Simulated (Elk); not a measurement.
# Density of states of NiI₂, spin by spin

NiI₂, trigonal, space group R3̄m (No. 166), a = 3.928 Å and c = 19.808 Å. A PBE+U calculation with U = 6 eV on Ni d in Elk (8 × 8 × 8 k-points). The cell is a computed one from the Materials Project. Zero is the top of the valence band. The minority spin is drawn downwards.

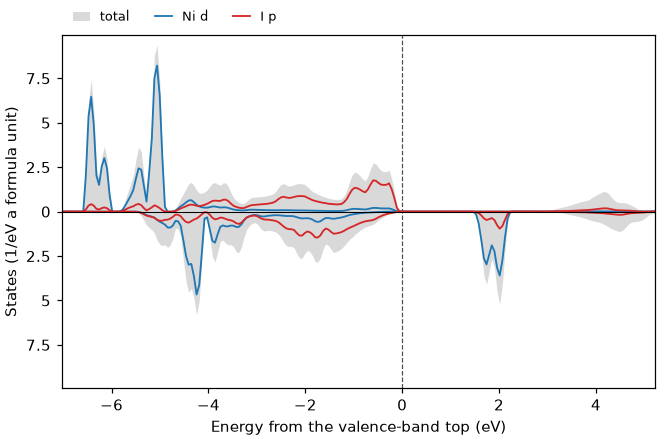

The two spins differ by 2.00 electrons a formula unit: a spin moment of 2.00 μB. No states of either spin lie in the 1.5 eV above zero. Centres of the Ni d states: −5.2 eV for the majority spin and −2.0 eV for the minority spin, so exchange and U together split them by 3.2 eV. Gaps from PBE+U hang on the choice of U and are often still too small. Of the few simple magnetic orders tried, parallel moments have the lowest energy. That alone doesn't make NiI₂ a ferromagnet, since spirals and orders with longer periods weren't among them. The curves by orbital count only what lies inside spheres round the atoms. Spin–orbit coupling is left out; with I in the crystal it would split and shift some of these bands, gaps included.

Cost of the run (Elk, PBE+U, LAPW, spin-polarised, NiI2, 3 atoms, k-mesh 8×8×8): 76 s of wall time on 16 threads of Arm Neoverse V2, shared host.
